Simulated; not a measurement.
# BNH (quartet): correlated methods under varied settings at distance N2–H3 = 0.943 Å

What do other methods and options give for BNH (quartet) at this geometry, and how long do they take?

The runs use an electronic-structure code, Gaussian basis; the settings change from run to run.

20 further runs of the same task are left out: 1 for a mislabelled method, 1 for a known fault of the program, 12 that didn't finish, 6 set aside as unsound or not needed.

### 1 The geometry

The geometry derives from a PBE0/def2-TZVP stationary point (not a proven minimum). One bond is set to the value named and the two fragments are kept rigid.

3 atoms, charge 0, spin multiplicity 4.

Atoms are counted from 1 here; the program's logs count them from 0.

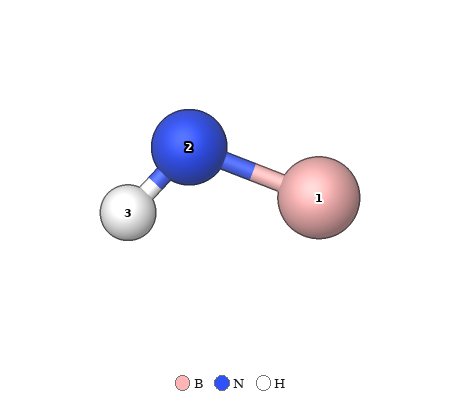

The geometry (boron pink, nitrogen blue, hydrogen white); atoms are numbered from 1 in the order of the file.

### 2 BCCD on UHF/6-31G

in.yaml

```yaml
crystal:
  periodic: [false, false, false]
  atoms:
    - {symbol: B, position_ang: [0.000000, 0.082706, 0.862106]}
    - {symbol: N, position_ang: [0.000000, -0.114663, -0.589596]}
    - {symbol: H, position_ang: [0.000000, 0.706304, -1.053560]}
basis:
  gaussian: {orbitals: 6-31G}
magnetization: {spin_polarized: true, initial_magnetization: 3}
correlation: {method: bccd, electrons: all, diis_vectors: 4}
```

Run with:

```console
dft run in.yaml --threads 1 --pin off --events-out ev --progress --plain --max-ram 2393MiB
```

What it wrote, cut to the lines that bear on the results:

```text
Functional definition: HF
  name "HF"
  cite "Fock, Z. Phys. 61, 126 (1930) doi:10.1007/BF01340294"
  parent pbe
[...]
290 factors; integrals over basis functions are off by at most 2.6e-4 eV
[...]
mean field -2163.06618554 eV, -79.4912161398 hartree, gradient 2.7e-6 eV, S^2 3.754275; 18 other end points of the search recorded, 0 dependent functions left out
determinant -2163.06618554 eV, -79.4912161398 hartree, with singles and doubles -2166.26241175 eV, -79.6086752866 hartree
determinant -2163.06541889 eV, -79.4911879659 hartree, with singles and doubles -2166.26148539 eV, -79.6086412433 hartree
determinant -2162.82022600 eV, -79.4821772935 hartree, with singles and doubles -2166.00648473 eV, -79.5992701420 hartree
determinant -2162.41828346 eV, -79.4674061774 hartree, with singles and doubles -2165.77647157 eV, -79.5908173141 hartree
determinant -2161.45983526 eV, -79.4321838556 hartree, with singles and doubles -2164.53653376 eV, -79.5452504402 hartree
determinant -2163.06618554 eV, -79.4912161398 hartree, with singles and doubles -2166.26425360 eV, -79.6087429733 hartree
determinant -2163.06541889 eV, -79.4911879659 hartree, with singles and doubles -2166.26377576 eV, -79.6087254129 hartree
determinant -2162.82022600 eV, -79.4821772935 hartree, with singles and doubles -2166.03548275 eV, -79.6003357994 hartree
determinant -2162.41828346 eV, -79.4674061774 hartree, with singles and doubles -2165.83049818 eV, -79.5928027555 hartree
reference -2163.06618554 eV, -79.4912161398 hartree; 8, 5 occupied and 12, 15 virtual orbitals, 290 factors
second order -2.73529908 eV of doubles, -0.00000000 eV of singles
cycle   1  -3.18806503 eV  change    1.0e-2 eV  update   9.2e-3
[...]
cycle  18  -3.18516784 eV  change    1.2e-6 eV  update   1.5e-5
Total energy: -2166.25135338 eV, -79.6082688989 hartree
```

Wall time 1.5 s (1 thread of Arm Neoverse V1, shared host).

From the report: ⟨S²⟩ of the determinant 3.754 (pure quartet: 3.75); correlation -3.1852 eV; largest double amplitude 0.04.

### 3 CCSDT(Q)/B on ROHF/6-31G*

in.yaml

```yaml
crystal:
  periodic: [false, false, false]
  atoms:
    - {symbol: B, position_ang: [0.000000, 0.082706, 0.862106]}
    - {symbol: N, position_ang: [0.000000, -0.114663, -0.589596]}
    - {symbol: H, position_ang: [0.000000, 0.706304, -1.053560]}
basis:
  gaussian: {orbitals: "6-31G*"}
magnetization: {spin_polarized: false, initial_magnetization: 3}
correlation: {method: ccsdt_q_b, electrons: outside_noble_gas}
scf: {lower_state_search: full}
```

Same command.

What it wrote, cut to the lines that bear on the results:

```text
Functional definition: HF
  name "HF"
  cite "Fock, Z. Phys. 61, 126 (1930) doi:10.1007/BF01340294"
  parent pbe
[...]
554 factors; integrals over basis functions are off by at most 1.8e-7 eV
[...]
mean field -2163.84409983 eV, -79.5198039626 hartree, gradient 4.4e-6 eV, S^2 3.750000; 18 other end points of the search recorded, 0 dependent functions left out
[...]
determinant -2163.84409983 eV, -79.5198039626 hartree, with singles and doubles -2168.86721049 eV, -79.7043998744 hartree
determinant -2163.56940577 eV, -79.5097091422 hartree, with singles and doubles -2168.58746831 eV, -79.6941195391 hartree
determinant -2162.99291517 eV, -79.4885235031 hartree, with singles and doubles -2168.09544499 eV, -79.6760380155 hartree
determinant -2161.93202590 eV, -79.4495365415 hartree, with singles and doubles -2166.92134380 eV, -79.6328905924 hartree
determinant -2163.84409983 eV, -79.5198039626 hartree, with singles and doubles -2168.86923086 eV, -79.7044741216 hartree
determinant -2163.56940577 eV, -79.5097091422 hartree, with singles and doubles -2168.59556251 eV, -79.6944169953 hartree
2 core orbitals not correlated: weight in the atoms' cores, before any rotation towards them, 1.000 or more for the frozen orbitals, at most 0.000 for the correlated occupied ones
reference -2163.84409983 eV, -79.5198039626 hartree; 6, 3 occupied and 24, 27 virtual orbitals, 554 factors
second order -4.36882514 eV of doubles, -0.06792122 eV of singles
cycle   1  -4.82402308 eV  change   -3.9e-1 eV  update   6.0e-2
[...]
cycle  20  -5.16694002 eV  change   -1.3e-7 eV  update   1.0e-6
perturbative correction -0.00900087 eV, -0.0003307758 hartree
Total energy: -2169.02004072 eV, -79.7100162817 hartree
```

Run time: 11 s. Hardware: 1 thread of Arm Neoverse V1, shared host.

From the report: correlation -5.1759 eV; T1 0.025; largest double amplitude 0.08.

### 4 CCSDT(Q) on UHF/def2-SVP

in.yaml

```yaml
crystal:
  periodic: [false, false, false]
  atoms:
    - {symbol: B, position_ang: [0.000000, 0.082706, 0.862106]}
    - {symbol: N, position_ang: [0.000000, -0.114663, -0.589596]}
    - {symbol: H, position_ang: [0.000000, 0.706304, -1.053560]}
basis:
  gaussian: {orbitals: def2-SVP}
magnetization: {spin_polarized: true, initial_magnetization: 3}
hamiltonian: {pseudopotentials: {relativity: none}}
correlation: {method: ccsdt_q, electrons: outside_noble_gas}
scf: {lower_state_search: light}
```

The command is unchanged.

What it wrote, cut to the lines that bear on the results:

```text
Functional definition: HF
  name "HF"
  cite "Fock, Z. Phys. 61, 126 (1930) doi:10.1007/BF01340294"
  parent pbe
[...]
606 factors; integrals over basis functions are off by at most 1.6e-7 eV
[...]
mean field -2162.29654133 eV, -79.4629322367 hartree, gradient 2.3e-6 eV, S^2 3.755971; 18 other end points of the search recorded, 0 dependent functions left out
determinant -2162.29654133 eV, -79.4629322367 hartree, with singles and doubles -2167.34249903 eV, -79.6483677620 hartree
determinant -2162.29603699 eV, -79.4629137024 hartree, with singles and doubles -2167.34429020 eV, -79.6484335861 hartree
determinant -2162.06070622 eV, -79.4542654560 hartree, with singles and doubles -2167.06468352 eV, -79.6381582301 hartree
determinant -2161.53796820 eV, -79.4350551882 hartree, with singles and doubles -2166.69166195 eV, -79.6244499403 hartree
determinant -2160.54985150 eV, -79.3987425692 hartree, with singles and doubles -2165.51741232 eV, -79.5812970622 hartree
determinant -2162.29654133 eV, -79.4629322367 hartree, with singles and doubles -2167.34535863 eV, -79.6484728503 hartree
determinant -2162.29603699 eV, -79.4629137024 hartree, with singles and doubles -2167.34634068 eV, -79.6485089398 hartree
determinant -2162.06070622 eV, -79.4542654560 hartree, with singles and doubles -2167.07284642 eV, -79.6384582112 hartree
2 core orbitals not correlated: weight in the atoms' cores, before any rotation towards them, 1.000 or more for the frozen orbitals, at most 0.000 for the correlated occupied ones
reference -2162.29603699 eV, -79.4629137024 hartree; 6, 3 occupied and 25, 28 virtual orbitals, 606 factors
second order -4.44467696 eV of doubles, -0.00000000 eV of singles
cycle   1  -4.84358771 eV  change   -4.0e-1 eV  update   6.1e-2
[...]
cycle  21  -5.20668544 eV  change    9.7e-8 eV  update   7.6e-7
perturbative correction -0.00954111 eV, -0.0003506293 hartree
Total energy: -2167.51226353 eV, -79.6546064921 hartree
```

Run time: 11 s. Hardware: 1 thread of Arm Neoverse V1, shared host.

From the report: ⟨S²⟩ of the determinant 3.756 (pure quartet: 3.75); correlation -5.2162 eV; T1 0.023; largest double amplitude 0.08.

### 5 MRCISD+Q(7,7)/6-31G*

in.yaml

```yaml
crystal:
  periodic: [false, false, false]
  atoms:
    - {symbol: B, position_ang: [0.000000, 0.082706, 0.862106]}
    - {symbol: N, position_ang: [0.000000, -0.114663, -0.589596]}
    - {symbol: H, position_ang: [0.000000, 0.706304, -1.053560]}
basis:
  gaussian: {orbitals: "6-31G*", fitting: {mean_field: def2-universal-jkfit}, point_charges: [{charge: -1.00, position_ang: [3.619, 0.583, -0.806]}]}
magnetization: {spin_polarized: false, initial_magnetization: 3}
hamiltonian: {pseudopotentials: {relativity: none}}
correlation: {method: fic_mrcisd_q, electrons: outside_noble_gas, active_space: {window: {electrons: 7, orbitals: 7}, states: [{multiplicity: 4, weights: [0.5, 1]}, {multiplicity: 6, weights: [1]}]}}
scf: {lower_state_search: light}
```

The command is unchanged.

What it wrote, cut to the lines that bear on the results:

```text
Functional definition: HF
  name "HF"
  cite "Fock, Z. Phys. 61, 126 (1930) doi:10.1007/BF01340294"
  parent pbe
[...]
170 factors; integrals over basis functions are off by at most 7.3e-2 eV
[...]
mean field -2164.04288760 eV, -79.5271092782 hartree, gradient 2.2e-6 eV, S^2 3.750000; 9 other end points of the search recorded, 0 dependent functions left out
reference -2164.04288760 eV, -79.5271092782 hartree; 8, 5 occupied and 24, 27 virtual orbitals, 170 factors
state -2164.68602952 eV, -79.5507443079 hartree
state -2164.49107947 eV, -79.5435800257 hartree
contracted CI cycle   1: correlation 0.00000000 eV, 0.0000000000 hartree, residual 1.97e1 eV
contracted CI cycle   2: correlation -4.11677041 eV, -0.1512885221 hartree, residual 3.64e0 eV
contracted CI cycle   3: correlation -4.27319652 eV, -0.1570370756 hartree, residual 8.11e-1 eV
[...]
state -2164.49107947 eV, -79.5435800257 hartree; corrected -2168.87521731 eV, -79.7046941199 hartree
state -2159.91568340 eV, -79.3754373217 hartree
contracted CI cycle   1: correlation 0.00000000 eV, 0.0000000000 hartree, residual 1.82e1 eV
contracted CI cycle   2: correlation -3.62194553 eV, -0.1331040430 hartree, residual 2.90e0 eV
contracted CI cycle   3: correlation -3.72937747 eV, -0.1370520941 hartree, residual 6.33e-1 eV
contracted CI cycle   4: correlation -3.73519629 eV, -0.1372659319 hartree, residual 1.72e-1 eV
contracted CI cycle   5: correlation -3.73564530 eV, -0.1372824325 hartree, residual 5.04e-2 eV
contracted CI cycle   6: correlation -3.73568207 eV, -0.1372837838 hartree, residual 1.46e-2 eV
contracted CI cycle   7: correlation -3.73568533 eV, -0.1372839038 hartree, residual 4.31e-3 eV
contracted CI cycle   8: correlation -3.73568564 eV, -0.1372839150 hartree, residual 1.33e-3 eV
state -2159.91568340 eV, -79.3754373217 hartree; corrected -2163.83912300 eV, -79.5196210674 hartree
Total energy: -2166.92808108 eV, -79.6331381831 hartree
```

Wall time 3.2 s (1 thread of Arm Neoverse V1, shared host).

From the report: 441 determinants; active occupations (of the averaged states) 1.98, 1.47, 1.11, 1.00, 0.75, 0.68, 0.02.

### 6 CCSD(T) on UHF/6-31G

in.yaml

```yaml
crystal:
  periodic: [false, false, false]
  atoms:
    - {symbol: B, position_ang: [0.000000, 0.082706, 0.862106]}
    - {symbol: N, position_ang: [0.000000, -0.114663, -0.589596]}
    - {symbol: H, position_ang: [0.000000, 0.706304, -1.053560]}
basis:
  gaussian: {orbitals: 6-31G}
magnetization: {spin_polarized: true, initial_magnetization: 3}
correlation: {method: ccsd_t, electrons: outside_noble_gas}
scf: {lower_state_search: off}
output: {forces: true}
```

Same command.

What it wrote, cut to the lines that bear on the results:

```text
Functional definition: HF
  name "HF"
  cite "Fock, Z. Phys. 61, 126 (1930) doi:10.1007/BF01340294"
  parent pbe
[...]
290 factors; integrals over basis functions are off by at most 2.6e-4 eV
[...]
mean field -2163.06618554 eV, -79.4912161398 hartree, gradient 2.7e-6 eV, S^2 3.754275; 1 other end points of the search recorded, 0 dependent functions left out
2 core orbitals not correlated: weight in the atoms' cores, before any rotation towards them, 1.000 or more for the frozen orbitals, at most 0.000 for the correlated occupied ones
reference -2163.06618554 eV, -79.4912161398 hartree; 6, 3 occupied and 12, 15 virtual orbitals, 290 factors
second order -2.67708701 eV of doubles, -0.00000000 eV of singles
cycle   1  -2.94639022 eV  change   -2.7e-1 eV  update   5.6e-2
[...]
cycle  35  -3.14243826 eV  change    1.1e-9 eV  update   3.2e-8
perturbative correction -0.06358767 eV, -0.0023368038 hartree
[...]
Total energy: -2166.27221147 eV, -79.6090354195 hartree
Atom 0 at     0.000000     0.082706     0.862106 Å, force    -0.000000    -0.122058     1.668548 eV/Å
Atom 1 at     0.000000    -0.114663    -0.589596 Å, force    -0.000000    -4.195886     1.388678 eV/Å
Atom 2 at     0.000000     0.706304    -1.053560 Å, force     0.000000     4.317944    -3.057226 eV/Å
Dipole moment:     0.018766     0.347380    -0.056543 e Å
Checks for a lower state left out: starts, cluster_reference, orbital_swaps, neighbouring_geometries, increment
```

It took 0.72 s on 1 thread of Arm Neoverse V1, shared host.

From the report: ⟨S²⟩ of the determinant 3.754 (pure quartet: 3.75); correlation -3.2060 eV; T1 0.022; largest double amplitude 0.04.

[end of part 1 of 2]
